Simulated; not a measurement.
# SrO (Fm-3m): phonons and vibrational spectra, part 2 of 3

Aim: the vibrations of SrO (Fm-3m), their spectra, and whether the structure is stable.

DFT LDA, scalar-relativistic, plane waves, PAW.

So far. Step 3 (Tight relaxation): The forces vanish by symmetry and the pressure is 0.000 GPa, within the tolerances set. The cell now holds 16.23 Å³/atom. The relaxed cell has a = 5.064 Å (conventional setting).

The database entry behind the starting cell differs from later determinations by our own check (about 0.5 % short), so it need not match the best structure at ambient conditions.

## Step 4: Linear response at the zone centre

The zone centre comes first: it holds the modes that light can see, as far as symmetry allows. The response to a homogeneous field gives the Born charges and the dielectric tensor.

The input, input.yaml:

```yaml
crystal:
  lattice:
    - [0.0, 2.5321152066, 2.5321152066]
    - [2.5321152066, 0.0, 2.5321152066]
    - [2.5321152066, 2.5321152066, 0.0]
  atoms:
    - { symbol: Sr, position: [0.5, 0.5, 0.5] }
    - { symbol: O, position: [0.0, 0.0, 0.0] }
kpoints:
  mp_grid: { grid: [8, 8, 8] }
hamiltonian:
  xc: lda
scf:
  occupations: { method: fixed }
output:
  eigenvalues: true
phonons:
  method: dfpt
  dielectric: true
  rigid_motions: translations
```

Command:

```console
dft run input.yaml --threads 4 --pin off --max-ram 7168MiB --backend cpu --events-out ev --progress --plain --runs-dir out
```

Numbers of over 12 decimals in the logs are rounded to 6 here.

What it wrote:

```text
[...]
Crystal: 2 atoms, lattice volume = 32.470 Å³
Basis set: ecut = 420 eV, 609 PW (Γ), exchange–correlation on 48×48×48 points (8 copies of the dense FFT grid, shifted against one another)
Bands: 12, of which v1, the nominal top of the filled ones, is band 8 counted from 1 (7 counted from 0)
Symmetry: 48 space group operations
k-points: 59 of 512 (irreducible under 8 space group operations, time reversal used)
[...]
SCF iter   1: F=—  HF=-4002.848995 eV  |F-HF|=—  |Δ(HF+E_count)|=         —  Δρ=1.64e-2  dr2=8.87e-2  ethr=1.77e-3  ⟨swp⟩=6.0  Hψ=4658  notcnv=0  defer=109
[...]
SCF iter   8: F=-4002.828935 eV  HF=-4002.828935 eV  |F-HF|=3.18e-12  |Δ(HF+E_count)|=  1.51e-10  Δρ=9.34e-8  dr2=2.85e-12  ethr=1.00e-12  ⟨swp⟩=9.3  Hψ=4874  notcnv=0
SCF 1 converged in 8 iterations: F = -4002.828935 eV  dr2 = 2.85e-12
[...]
DFPT response loops at Γ: preconditioner auto → none (the input reference at scf.mixing.eps_inf says where Resta's filter doesn't serve); β = 0.50; Broyden in place of MSR1
── the response to a field inside a basis, on 8×8×8 k-points: an SCF that follows is theirs, and a resumed run solves both again ──
Bands: 9, of which v1, the nominal top of the filled ones, is band 8 counted from 1 (7 counted from 0)
k-points: 60 of 512 (irreducible under 12 space group operations)
[...]
Eigensolver: Dense (60 Hₖ)
SCF iter   1: F=—  HF=-4002.833384 eV  |F-HF|=—  |Δ(HF+E_count)|=         —  Δρ=7.66e-4  dr2=2.84e-5  ethr=1.00e-1
[...]
SCF iter   4: F=-4002.833378 eV  HF=-4002.833378 eV  |F-HF|=4.71e-9  |Δ(HF+E_count)|=   2.86e-6  Δρ=2.03e-5  dr2=4.18e-8  ethr=7.88e-8
SCF 1 converged in 4 iterations: F = -4002.833378 eV  dr2 = 4.18e-8
[...]
SCF converged after 8 iterations
Free energy (F): -4002.828935 eV
[...]
Internal energy: -4002.828935 eV  (E = F + TS)
E sigma→0 (E₀):  -4002.828935 eV
Fermi energy:    8.034097 eV
[...]
--- Band table (eV; the first three rows and the last of 59) ---
  k-point 0: bands = [... 4 lower, -5.5111, 8.0341, 8.0341, 8.0341, 12.1774, 14.2989, 14.2989, 14.2989]
  k-point 1: bands = [... 4 lower, -5.1700, 7.5539, 7.8205, 7.8205, 12.9027, 14.1211, 14.6221, 14.6221]
  k-point 2: bands = [... 4 lower, -4.6758, 6.6783, 7.3631, 7.3631, 14.0672, 14.4653, 15.5064, 15.5064]
  k-point 58: bands = [... 4 lower, -4.8859, 6.8329, 7.6677, 7.6677, 14.0805, 14.0805, 17.0523, 19.6526]
--- Phonons (Γ-DFPT): 2 representative perturbations + reference, on 59 of 512 k-points (Σ response iterations 6) ---
  k mesh reduced under 8 symmetry operations, with k and −k counted as one. Each operation leaves every solved perturbation unchanged. A smaller set is not considered because the run solves the response to a homogeneous field
  ASR residual: 7.250e-5 → 0.000e0 eV/Å²; symmetrization residual: 2.184e-6 eV/Å²
  ASR residual per site (eV/Å²): 5.94e-5 7.25e-5
  Γ frequencies (cm⁻¹): 0.00 0.00 0.00 215.58 215.58 215.58
  ε∞ (high-frequency dielectric tensor):
        3.875451     0.000000     0.000000
        0.000000     3.875451    -0.000000
        0.000000    -0.000000     3.875451
  ε⁰ (static dielectric tensor: ions relaxed, cell fixed):
       18.613320    -0.000000    -0.000000
       -0.000000    18.613320     0.000000
       -0.000000     0.000000    18.613320
  ε⁰ − ε∞ (ionic part):
       14.737869    -0.000000    -0.000000
       -0.000000    14.737869     0.000000
       -0.000000     0.000000    14.737869
  softest optical mode at Γ: 215.58 cm⁻¹; the repairs (sum rule, projections) moved no ω² at Γ by more than (1.21 cm⁻¹)²
  Born effective charges Z* (e; rows j = field, columns β = displacement):
    site 0:
         2.47281   -0.00000   -0.00000
        -0.00000    2.47281   -0.00000
        -0.00000   -0.00000    2.47281
    site 1:
        -2.47281    0.00000    0.00000
         0.00000   -2.47281    0.00000
         0.00000    0.00000   -2.47281
  Z* charge neutrality: 1.860e-3 e pre-enforcement
  solved inside a basis spanned on kpoints, on 8×8×8 k-points, its susceptibility summed on 12×12×12: ε∞ is read to err by 9.8e-3, Z* by 1.2e-2 e (field_mesh: kpoints solves on kpoints); Z* is corrected for what the basis lacks
  optical modes at Γ without the LO–TO term, one row a degenerate level:
      ω (cm⁻¹)  modes    IR ((D/Å)²/amu)
        215.58      3            31.2831
  optical modes at Γ + LO–TO along q̂ = [1.0000, 0.0000, 0.0000]:
      ω (cm⁻¹)  modes    IR ((D/Å)²/amu)
        215.58      2            20.8554
        472.46      1            10.4277
  optical modes at Γ + LO–TO along q̂ = [0.0000, 1.0000, 0.0000]:
      ω (cm⁻¹)  modes    IR ((D/Å)²/amu)
        215.58      2            20.8554
        472.46      1            10.4277
  optical modes at Γ + LO–TO along q̂ = [0.0000, 0.0000, 1.0000]:
      ω (cm⁻¹)  modes    IR ((D/Å)²/amu)
        215.58      2            20.8554
        472.46      1            10.4277
```

It took 12 s on 4 threads of Arm Neoverse N1, shared host; peak memory 0.38 GiB.

Numbers from this step:

* sum-rule residual before enforcement: 7.25e-5 eV/Å²
* miss of the charge sum rule: 0.001860 e
* estimated error of the dielectric tensor: 0.009828
* estimated error of the Born charges: 0.01225 e
* point group: m-3m
* highest optical mode at the zone centre (no LO-TO term): 215.6 cm⁻¹
* lowest optical zone-centre mode: 215.6 cm⁻¹
* mean high-frequency dielectric constant: 3.876
* largest Born charge (third of the trace): 2.473 e
* mean static dielectric constant: 18.61
* top of the zone-centre spectrum with the field: 472.5 cm⁻¹

Without the LO-TO term. Patterns of degenerate modes are one choice out of their space. Modes at Γ, with each element's share of the kinetic energy:

| mode | frequency (cm⁻¹) | symmetry | Sr % | O % |
| --- | --- | --- | --- | --- |
| 1 | 0.0 | acoustic | 85 | 15 |
| 2 | 0.0 | acoustic | 85 | 15 |
| 3 | 0.0 | acoustic | 85 | 15 |
| 4 | 215.6 | T1u | 15 | 85 |
| 5 | 215.6 | T1u | 15 | 85 |
| 6 | 215.6 | T1u | 15 | 85 |

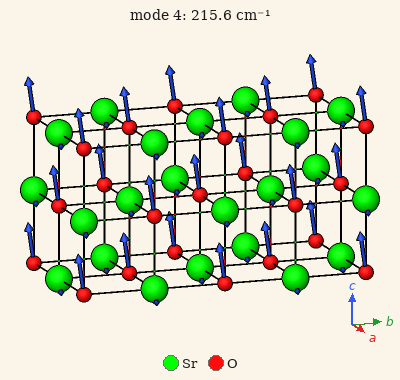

Displacement patterns of mode 4 at Γ; arrows are exaggerated. 1×2×1 conventional cells are drawn. Some periodic images of atoms are drawn too.

Optical modes at the zone centre, without and with the macroscopic field of the longitudinal modes; each column is sorted by frequency, so a row need not hold one and the same mode. Modes with and without the field, by row:

| rank among optical modes | no field (cm⁻¹) | q along (1, 0, 0) (cm⁻¹) |
| --- | --- | --- |
| 1 | 215.6 | 215.6 |
| 2 | 215.6 | 215.6 |
| 3 | 215.6 | 472.5 |

Born charge (rows field, columns displacement) (e), principal values of the symmetric part by kind of site:

| atom | atoms with these values | low | middle | high | mean |
| --- | --- | --- | --- | --- | --- |
| Sr1 | 1 | 2.47 | 2.47 | 2.47 | 2.47 |
| O2 | 1 | -2.47 | -2.47 | -2.47 | -2.47 |

In full for Sr1:

```
2.47 0.00 0.00
0.00 2.47 0.00
0.00 0.00 2.47
```

High-frequency dielectric tensor:

```
3.88 0.00 0.00
0.00 3.88 0.00
0.00 0.00 3.88
```

Static dielectric tensor (ions relaxed, fixed cell):

```
18.61  0.00  0.00
 0.00 18.61  0.00
 0.00  0.00 18.61
```

Transverse modes. Lines of the infrared spectrum (strongest = 100):

| position (cm⁻¹) | label | relative intensity |
| --- | --- | --- |
| 216 | T1u | 100 |

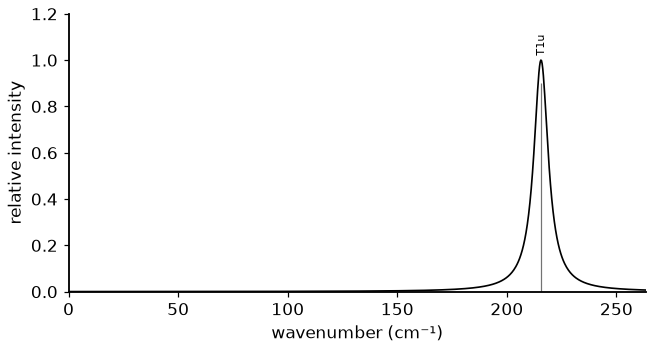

The infrared spectrum, broadened with Lorentzians of width 8 cm⁻¹; bars mark the lines.

Before it was imposed, the acoustic sum rule was missed by 7.2e-5 eV/Å² and the charge sum rule by 0.0019 e. Small misses are needed for a sound result but don't prove that mesh and cutoff are converged. The lowest optical mode is real, 216 cm⁻¹.

## Step 5: The dispersion

Stability and thermal properties need the whole zone. Linear response on a 4×4×4 q mesh gives force constants as far as a supercell of that size would, and the tensors from the zone-centre run are typed in so that the long-range dipole term is interpolated apart.

input.yaml, the sections that differ from step 4:

```yaml
phonons:
  method: dfpt
  qmesh: [4, 4, 4]
  temperatures: { t_max: 1000, t_step: 50 }
  qpath:
    path:
      - [[0.0, 0.0, 0.0], [0.5, 0.0, 0.5], [0.625, 0.25, 0.625]]
      - [[0.375, 0.375, 0.75], [0.0, 0.0, 0.0], [0.5, 0.5, 0.5], [0.5, 0.25, 0.75], [0.5, 0.0, 0.5]]
    npoints: 10
  non_analytic_term:
    high_frequency_dielectric_tensor: [[3.8755, 0.0, 0.0], [0.0, 3.8755, 0.0], [0.0, 0.0, 3.8755]]
    born_effective_charges:
      - { species: Sr, tensor: [[2.4728, 0.0, 0.0], [0.0, 2.4728, 0.0], [0.0, 0.0, 2.4728]] }
      - { species: O, tensor: [[-2.4728, 0.0, 0.0], [0.0, -2.4728, 0.0], [0.0, 0.0, -2.4728]] }
    source: "zone-centre run at this cell"
# crystal, kpoints, hamiltonian, scf, output: as in step 4
```

What it wrote:

```text
[...]
Crystal: 2 atoms, lattice volume = 32.470 Å³
Basis set: ecut = 420 eV, 609 PW (Γ), exchange–correlation on 48×48×48 points (8 copies of the dense FFT grid, shifted against one another)
Bands: 12, of which v1, the nominal top of the filled ones, is band 8 counted from 1 (7 counted from 0)
Symmetry: 48 space group operations
k-points: 29 of 512
[...]
SCF iter   1: F=—  HF=-4002.849000 eV  |F-HF|=—  |Δ(HF+E_count)|=         —  Δρ=1.65e-2  dr2=8.94e-2  ethr=1.77e-3  ⟨swp⟩=5.9  Hψ=2274  notcnv=0  defer=51
[...]
SCF iter   8: F=-4002.828935 eV  HF=-4002.828935 eV  |F-HF|=3.18e-12  |Δ(HF+E_count)|=  1.52e-10  Δρ=1.13e-7  dr2=4.29e-12  ethr=1.00e-12  ⟨swp⟩=9.3  Hψ=2337  notcnv=0
SCF 1 converged in 8 iterations: F = -4002.828935 eV  dr2 = 4.29e-12
[...]
NSCF: frozen V_eff on 29 k-points
[...]
DFPT response loops at q = (0, 0, 0) (fractional): preconditioner auto → none (the input reference at scf.mixing.eps_inf says where Resta's filter doesn't serve); β = 0.50; Broyden in place of MSR1
[...]
SCF converged after 8 iterations
Free energy (F): -4002.828935 eV
[...]
Internal energy: -4002.828935 eV  (E = F + TS)
E sigma→0 (E₀):  -4002.828935 eV
Fermi energy:    8.034097 eV
[...]
--- Band table (eV; the first three rows and the last of 29) ---
  k-point 0: bands = [... 4 lower, -5.5111, 8.0341, 8.0341, 8.0341, 12.1774, 14.2989, 14.2989, 14.2989]
  k-point 1: bands = [... 4 lower, -5.1700, 7.5539, 7.8205, 7.8205, 12.9027, 14.1211, 14.6221, 14.6221]
  k-point 2: bands = [... 4 lower, -4.6758, 6.6783, 7.3631, 7.3631, 14.0672, 14.4653, 15.5064, 15.5064]
  k-point 28: bands = [... 4 lower, -4.8859, 6.8329, 7.6677, 7.6677, 14.0805, 14.0805, 17.0523, 19.6526]
--- Phonons (Γ-DFPT): 2 representative perturbations + reference (Σ response iterations 6) ---
  ASR residual: 9.142e-5 → 0.000e0 eV/Å²; symmetrization residual: 1.660e-6 eV/Å²
  ASR residual per site (eV/Å²): 9.14e-5 8.87e-5
  Γ frequencies (cm⁻¹): 0.00 0.00 0.00 215.58 215.58 215.58
--- Phonons (arbitrary-q DFPT): 8 irreducible q on the 4×4×4 mesh ---
  q = [0.0000, 0.0000, 0.0000] (star 1, of the zone-centre solve; hermiticity 1.44e-6, symmetrization 2.23e-14): -0.00 -0.00 0.00 215.58 215.58 215.58
  q = [0.0000, 0.0000, 0.2500] (star 8, 2 solved perturbations on 288 of 512 k-point pairs; hermiticity 2.62e-7, symmetrization 5.68e-9): 84.50 84.50 155.94 253.45 253.45 458.60
[...]
q = [0.0000, 0.2500, 0.2500] (star 6, 4 solved perturbations in 528 linear systems a pass and spin channel, the states on 164 of 512 k-point pairs; hermiticity 3.16e-7, symmetrization 1.09e-8): 91.39 91.39 162.97 237.31 237.31 416.43
[...]
sum rule: each row above includes the acoustic sum rule's correction from the zone centre's row sums; it moved no ω² by more than (1.23 cm⁻¹)²
  mesh force constants: q→R imaginary residual 1.43e-18; ASR residual 9.142e-5 → 0.000e0 eV/Å²; symmetrization residual 4.441e-15 eV/Å²
  interpolated dispersion: 63 rows × 6 modes
  density of states and harmonic sums: on the 24×24×24 q-mesh, interpolated from the force constants of a 4×4×4 supercell (with the dipole–dipole term of supplied tensors)
  largest difference from the sums on the solved wave vectors: F 1.02e-2 eV, S 1.42e-5 and C_V 3.98e-6 eV/K
  zero-point energy: 0.084220 eV/cell   skipped modes (ω ≤ 0): 3   left out of the sums: 3.62e-5 of the cell's modes: C_V's classical limit lies that fraction below 3 k_B per atom; for a crystal, a wire or a layer, F and S can be off by more, and a phonons.interpolated_qmesh denser along its periods is the remedy for the sampling
```

Wall time 60 s (4 threads); peak memory 0.72 GiB.

Numbers from this step:

* sum-rule residual before enforcement: 9.14e-5 eV/Å²
* lowest frequency on the path: 0 cm⁻¹
* highest frequency on the path or at a solved wavevector: 472.5 cm⁻¹
* mean frequency: 226.4 cm⁻¹
* Debye temperature (second moment): 460 K
* logarithmic mean frequency: 203.7 cm⁻¹
* lowest mode on the q mesh (acoustic modes at Γ apart): 84.5 cm⁻¹
* zero-point energy per atom: 42.11 meV
* heat capacity at 300 K: 22.33 J/(mol atoms K)
* vibrational entropy at 300 K: 26.91 J/(mol atoms K)

Frequencies (cm⁻¹) solved at each irreducible wavevector; negative means imaginary. Frequencies by wavevector, by row:

| q in reciprocal lattice units | star | mode 1 | mode 2 | mode 3 | mode 4 | mode 5 | mode 6 |
| --- | --- | --- | --- | --- | --- | --- | --- |
| 0 0 0 | 1 | 0 | 0 | 0 | 215.6 | 215.6 | 215.6 |
| 0 0 0.25 | 8 | 84.5 | 84.5 | 155.9 | 253.4 | 253.4 | 458.6 |
| 0 0 -0.5 | 4 | 110.8 | 110.8 | 234.8 | 285.8 | 285.8 | 436.6 |
| 0 0.25 0.25 | 6 | 91.4 | 91.4 | 163 | 237.3 | 237.3 | 416.4 |
| 0 0.25 -0.5 | 24 | 120.6 | 144.5 | 200.6 | 264.7 | 285.1 | 375.4 |
| 0 0.25 -0.25 | 12 | 110.5 | 140.3 | 194.6 | 267.3 | 280.5 | 413.4 |
| 0 -0.5 -0.5 | 3 | 126.1 | 126.1 | 197.8 | 242.4 | 242.4 | 310.7 |
| 0.25 -0.5 -0.25 | 6 | 151.5 | 171.3 | 171.3 | 283.4 | 283.4 | 326.6 |

Interpolated from a 4×4×4 q mesh, with the LO-TO term (at Γ the limit along the path; where Γ stands inside the path, tables give the limit on arrival). Phonon branches along the path, in cm⁻¹:

| point | branch 1 | branch 2 | branch 3 | branch 4 | branch 5 | branch 6 |
| --- | --- | --- | --- | --- | --- | --- |
| Γ | 0 | 0 | 0 | 216 | 216 | 472 |
| X | 126 | 126 | 198 | 242 | 242 | 311 |
| U | 127 | 173 | 184 | 263 | 298 | 332 |
| jump to K | 127 | 173 | 184 | 263 | 298 | 332 |
| Γ | 0 | 0 | 0 | 216 | 216 | 472 |
| L | 111 | 111 | 235 | 286 | 286 | 437 |
| W | 152 | 171 | 171 | 283 | 283 | 327 |
| X | 126 | 126 | 198 | 242 | 242 | 311 |

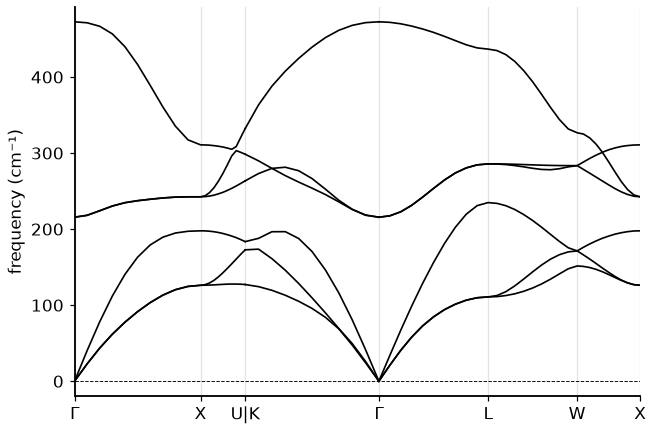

Phonon branches along the path.

The phonon density of states has structure finer than the step of the table below, so its rows give means over 25 cm⁻¹, whole bins alone (the curve runs from 2.5 to 472 cm⁻¹). Peaks (cm⁻¹: height): 127.5: 0.0424, 192.5: 0.0441, 282.5: 0.0663, 432.5: 0.00928.

Tetrahedra on a 24×24×24 mesh, mean over bins of 5 cm-1. Interpolated from a 4×4×4 q mesh. The phonon density of states by wavenumber; means over each step:

| wavenumber (cm⁻¹) | phonon density of states (1/cm⁻¹/cell) |
| --- | --- |
| 25 | 3.6e-4 |
| 50 | 0.00178 |
| 75 | 0.00572 |
| 100 | 0.0193 |
| 125 | 0.0368 |
| 150 | 0.0175 |
| 175 | 0.0119 |
| 200 | 0.0223 |
| 225 | 0.00812 |
| 250 | 0.0242 |
| 275 | 0.0461 |
| 300 | 0.00696 |
| 325 | 0.00404 |
| 350 | 0.00531 |
| 375 | 0.00645 |
| 400 | 0.00770 |
| 425 | 0.00881 |
| 450 | 0.00571 |

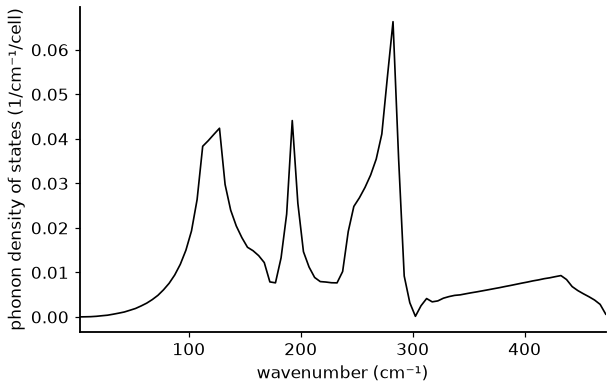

Phonon density of states, plotted against wavenumber.

The partial phonon density of states has structure finer than the step of the table below, so its rows give means over 50 cm⁻¹, whole bins alone (the curve runs from -10 to 496 cm⁻¹). Peaks (cm⁻¹: height): O 282.7: 0.0579, 429.1: 0.00879; Sr 120.4: 0.0402, 193.6: 0.0338.

Phonopy on the run's constants, 19x19x19 mesh, Gaussian sigma 3.6 cm-1. Interpolated from a 4×4×4 q mesh. Table of partial phonon density of states by wavenumber; means over each step; values in 1/cm⁻¹/cell:

| wavenumber (cm⁻¹) | O | Sr |
| --- | --- | --- |
| 50 | 2.2e-4 | 0.00189 |
| 100 | 7.1e-4 | 0.0207 |
| 150 | 5.1e-4 | 0.0193 |
| 200 | 7.8e-4 | 0.0156 |
| 250 | 0.0222 | 0.00158 |
| 300 | 0.0178 | 8.8e-5 |
| 350 | 0.00517 | 7.9e-5 |
| 400 | 0.00739 | 2.4e-4 |
| 450 | 0.00518 | 4.7e-4 |

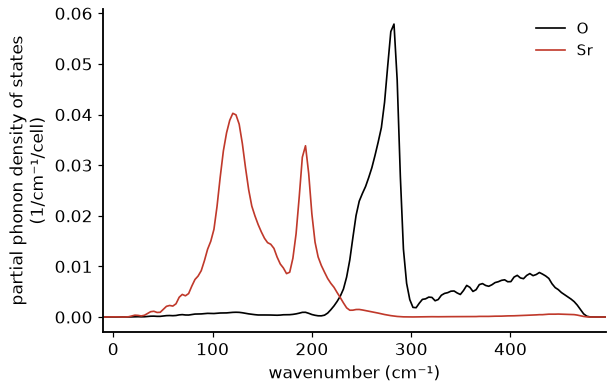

Partial phonon density of states against wavenumber.

Second derivatives of the energy by pair, one row for each kind of neighbour of each atom listed. Each entry sums the pair over the periodic images of the supercell that the q mesh stands for, and in a polar crystal it holds the long-range dipole part too. Force constants by pair, by row:

| atom | neighbour | distance (Å) | third of the trace (eV/Å²) | along the pair's line (eV/Å²) |
| --- | --- | --- | --- | --- |
| Sr1 | itself | 0 | 8.029 | – |
| Sr1 | O | 2.532 | -0.7997 | -0.6937 |
| Sr1 | Sr | 3.581 | -0.2468 | -1.851 |
| Sr1 | O | 4.386 | 0.0109 | 0.4785 |
| Sr1 | Sr | 5.064 | -0.1262 | -0.5835 |
| Sr1 | O | 5.662 | 0.0509 | 0.318 |
| Sr1 | Sr | 6.202 | -0.0407 | -0.2179 |
| Sr1 | Sr | 7.162 | -0.0456 | -0.2495 |
| O2 | itself | 0 | 5.685 | – |
| O2 | Sr | 2.532 | -0.7997 | -0.6937 |
| O2 | O | 3.581 | 1.00e-4 | -0.8008 |
| O2 | Sr | 4.386 | 0.0109 | 0.4785 |
| O2 | O | 5.064 | -0.2671 | -0.8521 |
| O2 | Sr | 5.662 | 0.0509 | 0.318 |
| O2 | O | 6.202 | -0.0252 | -0.1686 |
| O2 | O | 7.162 | -0.0502 | -0.2536 |

Harmonic thermodynamic functions per atom, from the density of states. Interpolated from a 4×4×4 q mesh. Thermodynamic functions, by row:

| T (K) | F_vib (meV/atom) | S (J/mol-atom/K) | C_V (J/mol-atom/K) |
| --- | --- | --- | --- |
| 0 | 42.11 | 0 | 0 |
| 50 | 41.9 | 1.635 | 4.276 |
| 100 | 39.7 | 7.115 | 12.06 |
| 200 | 26.31 | 18.33 | 19.74 |
| 300 | 2.66 | 26.91 | 22.33 |
| 400 | -28.78 | 33.5 | 23.4 |
| 500 | -66.33 | 38.78 | 23.93 |
| 600 | -108.9 | 43.17 | 24.23 |
| 700 | -155.6 | 46.92 | 24.42 |
| 800 | -206 | 50.19 | 24.54 |
| 900 | -259.5 | 53.09 | 24.62 |
| 1000 | -315.9 | 55.68 | 24.68 |

Harmonic mean-square displacement, third of the trace. Interpolated from a 4×4×4 q mesh. Mean square displacements, by row:

| T (K) | Sr1 U_eq (Å²) | O2 U_eq (Å²) |
| --- | --- | --- |
| 0 | 0.00145 | 0.00373 |
| 100 | 0.00219 | 0.00413 |
| 300 | 0.00543 | 0.00727 |
| 600 | 0.01063 | 0.01333 |

Symmetry leaves 8 wavevectors to solve. The lowest mode among them, the acoustic zeros apart, lies at q = (0, 0, 0.25) and is real, 84.5 cm⁻¹.

(Continued in part 3 of 3.)

[Logs are printed without paths, hosts, clocks, repeated set-up lines and the standing remarks that a program may print on its own settings, such as how far it seeks lower states.]

[Hosts, paths, dates, database ids (printed as entryN), source tags and the programs' standing remarks are cut or masked in the printed files.]
